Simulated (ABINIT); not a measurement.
# BAs: electron bands

BAs, hexagonal, space group P6₃mc (No. 186), a = 3.391 Å and c = 5.610 Å. The bands below were taken from an LDA calculation by ABINIT (a plane-wave cutoff of 1197 eV). Dots are the computed points. Zero is the top of the valence band.

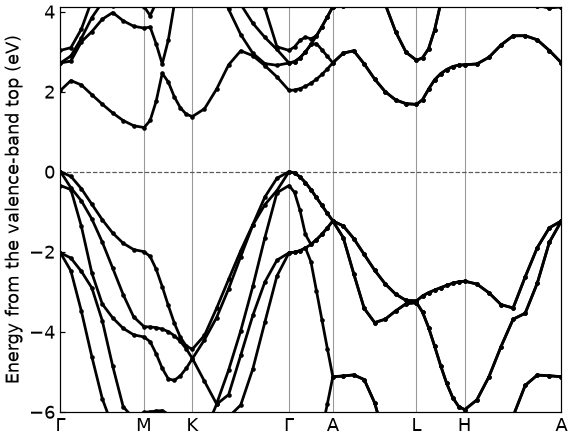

On the lines shown, the highest filled state is at Γ, the lowest empty one at M. The gap between them is 1.10 eV and indirect; the smallest vertical gap is 2.03 eV, at Γ. Gaps from LDA tend to fall short of measured ones, often by a third or more. Spin–orbit coupling isn't included. BAs normally takes another structure (F4̄3m).

```
point  highest filled (eV)  lowest empty (eV)  difference (eV)
    Γ                 0.00               2.03             2.03
    M                −2.00               1.10             3.10
    K                −4.44               1.38             5.81
    A                −1.23               2.72             3.95
    L                −3.23               1.68             4.91
    H                −2.74               2.67             5.41
```

Wall times in the study that this comes from, which may hold more runs than are used here (ABINIT, LDA, BAs, 4 atoms, cutoff 44 Ha), all on 4 MPI ranks of Arm Neoverse V1, shared host:

| run | k-mesh | wall time |
| --- | --- | --- |
| SCF | 6×6×4 | 43 s |
| bands | – | 66 s |

Each time is that of one step. Some steps read the files of earlier runs, which need not all be listed here.
